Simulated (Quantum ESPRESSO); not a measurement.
Geometry relaxation, with input and output: Be₂Si (part 1 of 2)

The run: geometry relaxation of Be₂Si (Immm, 3 atoms in the cell). Method and program: Kohn-Sham DFT of a periodic cell, PBE, SSSP 1.3 efficiency PBE, no spin polarisation (Quantum ESPRESSO 7.5).

The structure derives from a Materials Project entry.

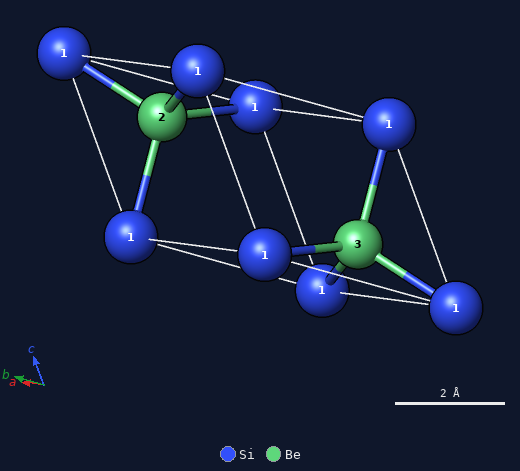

Fig. 1: The starting structure (ball-and-stick view of the reduced cell, seen at an oblique angle; atoms are numbered from 1 in the order of the input). An atom can appear more than once, as a periodic image. Near neighbours in the periodic cell (some may lie outside the picture): Si has 8 Be at 2.28 to 2.29 Å; Be has 4 Si at 2.28 to 2.29 Å.

### Key numbers

| quantity | value |
| --- | --- |
| outcome | converged |
| space group (tolerance 0.01 Å) | Immm (71) |
| electrons treated | 12 |
| free energy | −923.3032 eV |
| Fermi energy | 7.610 eV |
| gap on the k-point mesh | none (metallic) |
| pressure | 0.30 GPa |
| final volume | 36.80 Å³ |
| largest force (length of the vector) at the end | 0.001 eV/Å |
| final cell | a = 3.734 Å, b = 3.734 Å, c = 3.752 Å, α = 59.83°, β = 59.83°, γ = 59.67° |
| hardware | 1 thread of Arm Neoverse V2, 24 GiB of memory available, shared host |
| wall time | 2.8 min |
| peak memory | 0.2 GiB |

### Input file
```
&CONTROL
  calculation = 'relax'
  prefix = 'pwscf'
  outdir = './tmp'
  pseudo_dir = './pseudo'
  tprnfor = .true.
  tstress = .true.
  disk_io = 'low'
  nstep = 40
  forc_conv_thr = 0.0004
  etot_conv_thr = 1d-05
/
&SYSTEM
  ibrav = 0
  nat = 3
  ntyp = 2
  ecutwfc = 55
  ecutrho = 440
  nbnd = 12
  occupations = 'smearing'
  smearing = 'fd'
  degauss = 0.00367493
/
&ELECTRONS
  conv_thr = 6d-10
  electron_maxstep = 120
  mixing_beta = 0.5
/
&IONS
  ion_dynamics = 'bfgs'
/
ATOMIC_SPECIES
Si    28.0850 Si.pbe-n-rrkjus_psl.1.0.0.UPF
Be     9.0122 be_pbe_v1.4.uspp.F.UPF
CELL_PARAMETERS angstrom
   0.0132000000    2.6400000000    2.6400000000
   2.6400000000    0.0132000000    2.6400000000
   2.6532000000    2.6532000000    0.0000000000
ATOMIC_POSITIONS angstrom
Si     0.0000000000    0.0000000000    0.0000000000
Be     1.3266000000    1.3266000000    1.3200000000
Be     3.9798000000    3.9798000000    3.9600000000
K_POINTS automatic
9 9 9 0 0 0
```

Command:
```bash
OMP_NUM_THREADS=1 pw.x -in pw.in > pw.out
```

### The program's output
```
This program is part of the open-source Quantum ESPRESSO suite
     for quantum simulation of materials; please cite
         "P. Giannozzi et al., J. Phys.:Condens. Matter 21 395502 (2009);
         "P. Giannozzi et al., J. Phys.:Condens. Matter 29 465901 (2017);
         "P. Giannozzi et al., J. Chem. Phys. 152 154105 (2020);
          URL
     in publications or presentations arising from this work. More details at

     Message from routine setup:
     using ibrav=0 with symmetry is DISCOURAGED, use correct ibrav instead

     G-vector sticks info
     --------------------
     sticks:   dense  smooth     PW     G-vecs:    dense   smooth      PW
     Sum        1507     749    235                38761    13675    2297

     Using Slab Decomposition

     bravais-lattice index     =            0
     lattice parameter (alat)  =       7.0554  a.u.
     unit-cell volume          =     248.3290 (a.u.)^3
     number of atoms/cell      =            3
     number of atomic types    =            2
     number of electrons       =        12.00
     number of Kohn-Sham states=           12
     kinetic-energy cutoff     =      55.0000  Ry
     charge density cutoff     =     440.0000  Ry
     scf convergence threshold =      6.0E-10
     mixing beta               =       0.5000
     number of iterations used =            8  plain     mixing
     energy convergence thresh.=      1.0E-05
     force convergence thresh. =      4.0E-04
     Exchange-correlation=  SLA  PW   PBX  PBC
                           (   1   4   3   4   0   0   0)
     nstep                     =           40

     celldm(1)=   7.055382  celldm(2)=   0.000000  celldm(3)=   0.000000
     celldm(4)=   0.000000  celldm(5)=   0.000000  celldm(6)=   0.000000

     crystal axes: (cart. coord. in units of alat)
               a(1) = (   0.003536   0.707102   0.707102 )
               a(2) = (   0.707102   0.003536   0.707102 )
               a(3) = (   0.710638   0.710638   0.000000 )

     reciprocal axes: (cart. coord. in units 2 pi/alat)
               b(1) = ( -0.710665  0.710665  0.707111 )
               b(2) = (  0.710665 -0.710665  0.707111 )
               b(3) = (  0.703593  0.703593 -0.707111 )

     PseudoPot. # 1 for Si read from file:
     Si.pbe-n-rrkjus_psl.1.0.0.UPF
     Pseudo is Ultrasoft + core correction, Zval =  4.0
     Generated using "atomic" code by A. Dal Corso  v.5.1
     Using radial grid of 1141 points,  6 beta functions with:
                l(1) =   0
                l(2) =   0
                l(3) =   1
                l(4) =   1
                l(5) =   2
                l(6) =   2
     Q(r) pseudized with 0 coefficients

     PseudoPot. # 2 for Be read from file:
     be_pbe_v1.4.uspp.F.UPF
     Pseudo is Ultrasoft, Zval =  4.0
     Generated by new atomic code, or converted to UPF format
     Using radial grid of  769 points,  6 beta functions with:
                l(1) =   0
                l(2) =   0
                l(3) =   0
                l(4) =   1
                l(5) =   1
                l(6) =   2
     Q(r) pseudized with 10 coefficients,  rinner =    1.000   1.000   1.000
                                                       1.000   1.000

     atomic species   valence    mass     pseudopotential
     Si                4.00    28.08500     Si( 1.00)
     Be                4.00     9.01220     Be( 1.00)

      8 Sym. Ops., with inversion, found

   Cartesian axes

     site n.     atom                  positions (alat units)
         1        Si     tau(   1) = (   0.0000000   0.0000000   0.0000000  )
         2        Be     tau(   2) = (   0.3553189   0.3553189   0.3535512  )
         3        Be     tau(   3) = (   1.0659568   1.0659568   1.0606535  )

     number of k points=   125  Fermi-Dirac smearing, width (Ry)=  0.0037

     Number of k-points >= 100: set verbosity='high' to print them.

     Dense  grid:    38761 G-vectors     FFT dimensions: (  48,  48,  48)

     Smooth grid:    13675 G-vectors     FFT dimensions: (  36,  36,  36)

     Initial potential from superposition of free atoms

     starting charge      11.9991, renormalised to      12.0000
     Starting wfcs are   14 randomized atomic wfcs

     Self-consistent Calculation

     iteration #  1     ecut=    55.00 Ry     beta= 0.50
     Davidson diagonalization with overlap
     ethr =  1.00E-02,  avg # of iterations =  3.6

     Threshold (ethr) on eigenvalues was too large:
     Diagonalizing with lowered threshold

     Davidson diagonalization with overlap
     ethr =  1.79E-04,  avg # of iterations =  4.2

     total energy              =     -67.86091771 Ry
     estimated scf accuracy    <       0.02207730 Ry

     iteration #  2     ecut=    55.00 Ry     beta= 0.50
     Davidson diagonalization with overlap
     ethr =  1.84E-04,  avg # of iterations =  1.0

     total energy              =     -67.86141268 Ry
     estimated scf accuracy    <       0.00395974 Ry

     iteration #  3     ecut=    55.00 Ry     beta= 0.50
     Davidson diagonalization with overlap
     ethr =  3.30E-05,  avg # of iterations =  2.6

     total energy              =     -67.86150608 Ry
     estimated scf accuracy    <       0.00011802 Ry

     iteration #  4     ecut=    55.00 Ry     beta= 0.50
     Davidson diagonalization with overlap
     ethr =  9.83E-07,  avg # of iterations =  5.2

     total energy              =     -67.86151263 Ry
     estimated scf accuracy    <       0.00000135 Ry

     iteration #  5     ecut=    55.00 Ry     beta= 0.50
     Davidson diagonalization with overlap
     ethr =  1.13E-08,  avg # of iterations =  2.2

     total energy              =     -67.86151294 Ry
     estimated scf accuracy    <       0.00000011 Ry

     iteration #  6     ecut=    55.00 Ry     beta= 0.50
     Davidson diagonalization with overlap
     ethr =  9.48E-10,  avg # of iterations =  2.0

     total energy              =     -67.86151296 Ry
     estimated scf accuracy    <          1.5E-09 Ry

     iteration #  7     ecut=    55.00 Ry     beta= 0.50
     Davidson diagonalization with overlap
     ethr =  1.29E-11,  avg # of iterations =  3.5

     End of self-consistent calculation

     Number of k-points >= 100: set verbosity='high' to print the bands.

     the Fermi energy is     7.6114 ev

!    total energy              =     -67.86151296 Ry
     estimated scf accuracy    <          1.0E-10 Ry
     smearing contrib. (-TS)   =      -0.00019331 Ry
     internal energy E=F+TS    =     -67.86131965 Ry

     The total energy is F=E-TS. E is the sum of the following terms:
     one-electron contribution =     -32.08787618 Ry
     hartree contribution      =      11.19876752 Ry
     xc contribution           =     -16.27711132 Ry
     ewald contribution        =     -30.69509968 Ry

     convergence has been achieved in   7 iterations

     Forces acting on atoms (cartesian axes, Ry/au):

     atom    1 type  1   force =     0.00000000    0.00000000   -0.00000000
     atom    2 type  2   force =     0.00000000   -0.00000000   -0.00143711
     atom    3 type  2   force =    -0.00000000    0.00000000    0.00143711

     Total force =     0.002032     Total SCF correction =     0.000005

     Computing stress (Cartesian axis) and pressure

          total   stress  (Ry/bohr**3)                   (kbar)     P=        3.15
   0.00002323  -0.00007186   0.00000000            3.42      -10.57        0.00
  -0.00007186   0.00002323   0.00000000          -10.57        3.42        0.00
   0.00000000   0.00000000   0.00001782            0.00        0.00        2.62

     BFGS Geometry Optimization
     Energy error            =      4.1E-06 Ry
     Gradient error          =      1.4E-03 Ry/Bohr

     number of scf cycles    =   1
     number of bfgs steps    =   0

     energy             new  =     -67.8615129594 Ry

     new trust radius        =       0.0014371100 bohr
     new conv_thr            =       0.0000000006 Ry

ATOMIC_POSITIONS (angstrom)
Si               0.0000000000        0.0000000000       -0.0000000000
Be               1.3266000000        1.3266000000        1.3192395141
Be               3.9798000000        3.9798000000        3.9607604859

     NEW-OLD atomic charge density approx. for the potential

     Self-consistent Calculation

     iteration #  1     ecut=    55.00 Ry     beta= 0.50
     Davidson diagonalization with overlap
     ethr =  1.00E-06,  avg # of iterations =  2.0

     Threshold (ethr) on eigenvalues was too large:
     Diagonalizing with lowered threshold

     Davidson diagonalization with overlap
     ethr =  1.33E-09,  avg # of iterations =  3.0

     total energy              =     -67.86151688 Ry
     estimated scf accuracy    <       0.00000018 Ry

     iteration #  2     ecut=    55.00 Ry     beta= 0.50
     Davidson diagonalization with overlap
     ethr =  1.52E-09,  avg # of iterations =  1.1

     total energy              =     -67.86151689 Ry
     estimated scf accuracy    <       0.00000001 Ry

     iteration #  3     ecut=    55.00 Ry     beta= 0.50
     Davidson diagonalization with overlap
     ethr =  1.10E-10,  avg # of iterations =  2.0

     End of self-consistent calculation

     Number of k-points >= 100: set verbosity='high' to print the bands.

     the Fermi energy is     7.6112 ev

!    total energy              =     -67.86151690 Ry
     estimated scf accuracy    <          5.5E-10 Ry
     smearing contrib. (-TS)   =      -0.00019345 Ry
     internal energy E=F+TS    =     -67.86132345 Ry

     The total energy is F=E-TS. E is the sum of the following terms:
     one-electron contribution =     -32.08771863 Ry
     hartree contribution      =      11.19868563 Ry
     xc contribution           =     -16.27710119 Ry
     ewald contribution        =     -30.69518926 Ry

     convergence has been achieved in   3 iterations

     Forces acting on atoms (cartesian axes, Ry/au):

     atom    1 type  1   force =     0.00000000    0.00000000    0.00000000
     atom    2 type  2   force =     0.00000000   -0.00000000   -0.00133189
     atom    3 type  2   force =    -0.00000000    0.00000000    0.00133189

     Total force =     0.001884     Total SCF correction =     0.000059

     Computing stress (Cartesian axis) and pressure

          total   stress  (Ry/bohr**3)                   (kbar)     P=        3.11
   0.00002301  -0.00007017   0.00000000            3.39      -10.32        0.00
  -0.00007017   0.00002301   0.00000000          -10.32        3.39        0.00
   0.00000000   0.00000000   0.00001749            0.00        0.00        2.57

     Energy error            =      3.9E-06 Ry
     Gradient error          =      1.3E-03 Ry/Bohr

     number of scf cycles    =   2
     number of bfgs steps    =   1

     energy             old  =     -67.8615129594 Ry
     energy             new  =     -67.8615168951 Ry

     CASE: energy            _new < energy            _old

     WARNING: bfgs curvature condition failed, Theta= 0.863
     new trust radius        =       0.0015808210 bohr
     new conv_thr            =            6.0E-12 Ry

ATOMIC_POSITIONS (angstrom)
Si               0.0000000000       -0.0000000000       -0.0000000000
Be               1.3266000000        1.3266000000        1.3184029797
Be               3.9798000000        3.9798000000        3.9615970203

     NEW-OLD atomic charge density approx. for the potential

     Self-consistent Calculation

     iteration #  1     ecut=    55.00 Ry     beta= 0.50
     Davidson diagonalization with overlap
     ethr =  1.00E-06,  avg # of iterations =  2.0

     Threshold (ethr) on eigenvalues was too large:
     Diagonalizing with lowered threshold

     Davidson diagonalization with overlap
     ethr =  1.65E-09,  avg # of iterations =  3.0

     total energy              =     -67.86152074 Ry
     estimated scf accuracy    <       0.00000022 Ry

     iteration #  2     ecut=    55.00 Ry     beta= 0.50
     Davidson diagonalization with overlap
     ethr =  1.87E-09,  avg # of iterations =  1.1

     total energy              =     -67.86152075 Ry
     estimated scf accuracy    <       0.00000002 Ry

     iteration #  3     ecut=    55.00 Ry     beta= 0.50
     Davidson diagonalization with overlap
     ethr =  1.34E-10,  avg # of iterations =  2.0

     total energy              =     -67.86152076 Ry
     estimated scf accuracy    <          6.7E-10 Ry

     iteration #  4     ecut=    55.00 Ry     beta= 0.50
     Davidson diagonalization with overlap
     ethr =  5.58E-12,  avg # of iterations =  2.2

     total energy              =     -67.86152076 Ry
     estimated scf accuracy    <          7.8E-12 Ry

     iteration #  5     ecut=    55.00 Ry     beta= 0.50
     Davidson diagonalization with overlap
     ethr =  1.00E-13,  avg # of iterations =  3.5

     End of self-consistent calculation

     Number of k-points >= 100: set verbosity='high' to print the bands.

     the Fermi energy is     7.6111 ev

!    total energy              =     -67.86152076 Ry
     estimated scf accuracy    <          4.2E-13 Ry
     smearing contrib. (-TS)   =      -0.00019362 Ry
     internal energy E=F+TS    =     -67.86132713 Ry

     The total energy is F=E-TS. E is the sum of the following terms:
     one-electron contribution =     -32.08756560 Ry
     hartree contribution      =      11.19860815 Ry
     xc contribution           =     -16.27708962 Ry
     ewald contribution        =     -30.69528007 Ry

     convergence has been achieved in   5 iterations

     Forces acting on atoms (cartesian axes, Ry/au):

     atom    1 type  1   force =     0.00000000    0.00000000    0.00000000
     atom    2 type  2   force =    -0.00000000    0.00000000   -0.00114300
     atom    3 type  2   force =    -0.00000000    0.00000000    0.00114300

     Total force =     0.001616     Total SCF correction =     0.000001

     Computing stress (Cartesian axis) and pressure

          total   stress  (Ry/bohr**3)                   (kbar)     P=        3.10
   0.00002297  -0.00006835   0.00000000            3.38      -10.05        0.00
  -0.00006835   0.00002297  -0.00000000          -10.05        3.38       -0.00
   0.00000000   0.00000000   0.00001733            0.00        0.00        2.55

     Energy error            =      3.9E-06 Ry
     Gradient error          =      1.1E-03 Ry/Bohr

     number of scf cycles    =   3
     number of bfgs steps    =   2

     energy             old  =     -67.8615168951 Ry
     energy             new  =     -67.8615207571 Ry

     CASE: energy            _new < energy            _old
```
